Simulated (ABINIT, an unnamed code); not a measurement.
CaO (Fm-3m), treated twice.

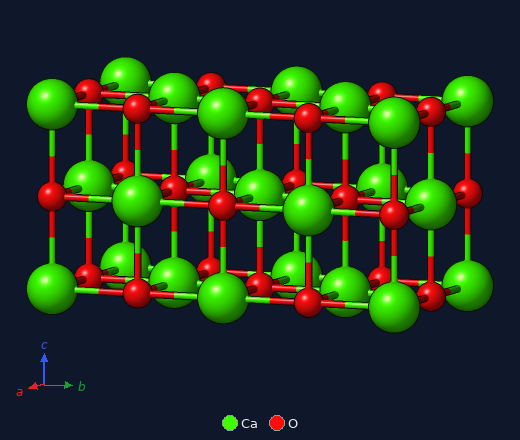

The structure (calcium green, oxygen red). 1×2×1 conventional cells are drawn. Some periodic images of atoms are drawn too.

Symmetry: Fm-3m, No. 225, cubic system. The conventional cell has a = 4.807 Å, b = 4.807 Å, c = 4.807 Å, α = 90.00°, β = 90.00°, γ = 90.00°. Nearest to Ca lie 6 O at 2.40 Å. O has 6 Ca at 2.40 Å nearest. Farther neighbours and most contacts between anions are not listed.

```cif
data_structure
_symmetry_space_group_name_H-M 'P 1'
_symmetry_Int_Tables_number 1
_cell_length_a 3.3991
_cell_length_b 3.3991
_cell_length_c 3.3991
_cell_angle_alpha 60.000
_cell_angle_beta 60.000
_cell_angle_gamma 60.000
_cell_volume 27.77
loop_
_atom_site_label
_atom_site_type_symbol
_atom_site_fract_x
_atom_site_fract_y
_atom_site_fract_z
_atom_site_occupancy
Ca1 Ca 0.00000 0.00000 0.00000 1
O2 O 0.50000 0.50000 0.50000 1
```

The cell and positions are those that the Materials Project relaxed with its own functionals (PBE, PBE+U or r2SCAN), kept fixed.

The first (ABINIT, G0W0 on PBE, norm-conserving files, 4×4×4 mesh, 41 bands, screening to 141.5 eV, Godby-Needs plasmon pole) moved the gap on the mesh from 3.66 eV to 5.72 eV.

Question: What gap does the second give (ABINIT, G0W0 on PBE, norm-conserving files, 4×4×4 mesh, 41 bands, screening to 141.5 eV, Hybertsen-Louie plasmon pole)?

5.77 eV, that is +0.05 eV from the first. These two treatments agree here; that need not hold for other pole counts or grids.

In the G0W0 run levels were corrected at 2 k points alone, so a gap called «on the mesh» is the least over those, and an edge elsewhere would be missed.

The 4×4×4 mesh is coarse for this cell, which bears on the long-range parts of exchange and screening.

Measured cost of this study's runs, whether or not they are used above (ABINIT, PBE, CaO, 2 atoms, cutoff 36 Ha), all on 1 thread of Arm Neoverse V1, shared host:

| run | k-mesh | bands | screening cutoff | frequencies | runs | wall time |
| --- | --- | --- | --- | --- | --- | --- |
| SCF | 8×8×8 | – | – | – | 1 | 25 s |
| states at fixed density | 4×4×4 | 98 | – | – | 1 | 37 s |
| screening | 4×4×4 | 41 | 5.2 Ha | plasmon pole | 1 | 12 s |
| G0W0 self-energy | 4×4×4 | 41 | 5.2 Ha | plasmon pole | 2 | 5.6 to 5.8 s each |

Each time is that of one step. Some steps read the files of earlier runs, which need not all be listed here.

[Paths, hosts, dates, memory and timing lines, banners, echoed tables and standing remarks are left out of the program output.]

[Logs are printed without paths, hosts, clocks, repeated set-up lines and the standing remarks that a program may print on its own settings, such as how far it seeks lower states.]

[Runs of the session that timed out or met a known fault of the program may be left out.]

[Hosts, paths, dates, database ids (printed as entryN), source tags and the programs' standing remarks are cut or masked in the printed files.]

[G0W0 gaps are taken among the corrected bands and points alone; a level outside them can change the order at an edge.]

[Where the unnamed code stands beside ABINIT at settings called matched, ABINIT's density can come from a denser mesh and the files from another edition; pairs whose starting gaps differed by over 0.03 eV were left out, so agreement reads better than it is.]
